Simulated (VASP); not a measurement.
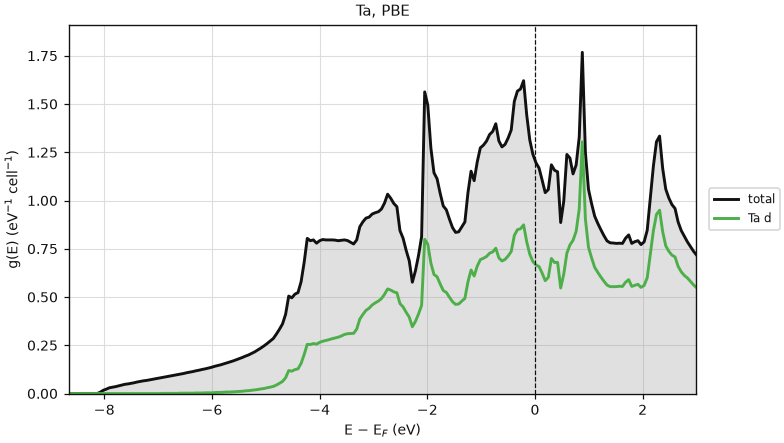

Density of states. Energies are counted from the Fermi level. The partial curves are projected inside the PAW spheres; the rest of the total lies in parts that aren't drawn and between the spheres.

Input of the run:

POSCAR:
```
Ta
1.0
    0.0000000000      2.1100000000      2.1100000000
    2.1100000000      0.0000000000      2.1100000000
    2.1100000000      2.1100000000      0.0000000000
Ta
1
Direct
    0.0000000000      0.0000000000      0.0000000000
```

INCAR.step1:
```
ALGO     = Normal         # electronic algorithm
EDIFF    = 1E-6           # SCF threshold, eV
ENCUT    = 520            # plane-wave cutoff, eV
GGA      = PE             # functional
ISIF     = 2              # what is computed and relaxed
ISMEAR   = -1             # smearing method
LASPH    = T              # aspherical terms in the spheres
LCHARG   = T              # write CHGCAR
LMAXMIX  = 4              # l up to which the mixer works
LREAL    = F              # projectors in reciprocal space
LWAVE    = F              # write WAVECAR
NBANDS   = 12             # bands
NELM     = 100            # most SCF steps
PREC     = Accurate       # precision mode
SIGMA    = 0.08           # smearing width, eV
```

KPOINTS.step1:
```
k-points
0
Gamma
  15 15 15
```

INCAR.step2:
```
ALGO     = Normal         # electronic algorithm
EDIFF    = 1E-6           # SCF threshold, eV
ENCUT    = 520            # plane-wave cutoff, eV
GGA      = PE             # functional
ICHARG   = 11             # starting density
ISIF     = 2              # what is computed and relaxed
ISMEAR   = -5             # smearing method
LASPH    = T              # aspherical terms in the spheres
LCHARG   = F              # write CHGCAR
LMAXMIX  = 4              # l up to which the mixer works
LORBIT   = 11             # projections on sites
LREAL    = F              # projectors in reciprocal space
LWAVE    = F              # write WAVECAR
NBANDS   = 12             # bands
NEDOS    = 1001           # points of the DOS
NELM     = 100            # most SCF steps
PREC     = Accurate       # precision mode
SIGMA    = 0.08           # smearing width, eV
```

KPOINTS.step2:
```
k-points
0
Gamma
  23 23 23
```

System: fcc Ta, space group Fm-3m, 1 atom in the primitive cell.

Method: PBE, VASP PAW PBE potentials, release 64 (Ta_pv), no spin polarisation, no spin-orbit coupling, 15×15×15 k mesh in the self-consistent step, 520 eV cutoff, Fermi-Dirac smearing of 0.08 eV (VASP).

Metal or insulator, and how many states lie at the Fermi level?

It is a metal. The density of states at the Fermi level is about 1.2 per eV and cell (mean within 0.25 eV).

Which states dominate at the Fermi level?

By projected weight, the states within 0.3 eV of the Fermi level are Ta d (85 %).

The density of states was taken on a 23×23×23 mesh with the tetrahedron method. Spin-orbit coupling is left out, which matters for Ta. This isn't the form of Ta at room conditions, which is bcc.

Time and hardware: the VASP run behind this took 46 s of wall time on one MPI rank of AMD EPYC 9R14 (Zen 4). Command: `mpirun -np 1 vasp_std > vasp.out`. The host was shared with other jobs, which can slow a run.
